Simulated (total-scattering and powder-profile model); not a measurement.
# Thermal motion in the pair distribution function of GaNi

GaNi in the cubic space group Pm3̄m, a = 2.886 Å. G(r) was computed for neutrons from the same positions with three strengths of thermal motion, and cut at Q = 25 Å⁻¹.

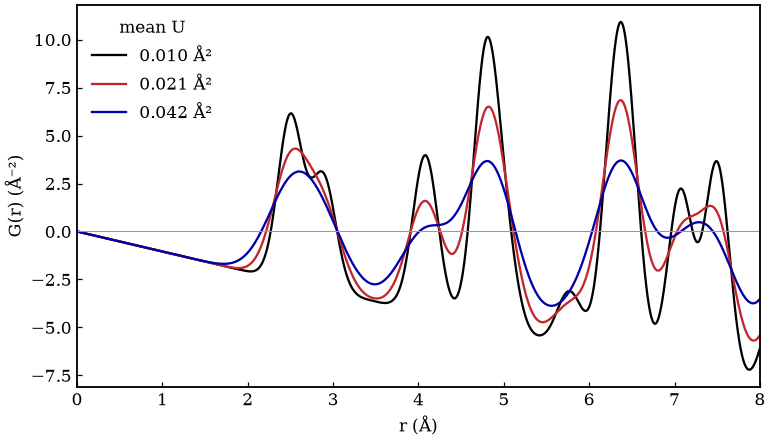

The highest peak shown, at 6.37 Å, sinks from 10.9 to 3.7 Å⁻² as the mean square displacement of the atoms (along one direction) goes from 0.010 to 0.042 Å². A pair's distance spreads by the displacements of both atoms, so its peak has the variance Uᵢ + Uⱼ; the number of pairs, and with it the area, stays. In this model the atoms move independently. Real neighbours move partly together, which keeps the first peaks sharper.
